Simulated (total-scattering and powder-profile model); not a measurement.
# How far must one measure? G(r) of CoAs₂ and the range of Q

CoAs₂ (space group Pnnm, No. 58), a = 5.064 Å, b = 5.856 Å and c = 3.100 Å (computed by DFT). G(r) was computed from the structure for neutrons, with the data cut at Q = 8, 12 and 40 Å⁻¹.

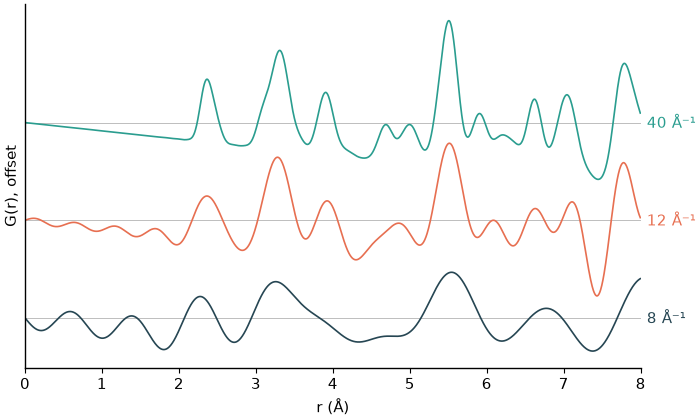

Two distances can be told apart only if they differ by about π/Q_max, which is 0.39 Å at 8 Å⁻¹ and 0.08 Å at 40 Å⁻¹. Thermal motion sets another limit: the pairs at the first distance alone give a peak about 0.17 Å wide, however far the data go. The cut also leaves ripples around every peak, with a period of about 2π/Q_max, 0.79 Å in the lowest curve. They are no distances, though they look like small peaks. The structure is taken as given: this run doesn't tell whether it is the form that the compound takes at room conditions.
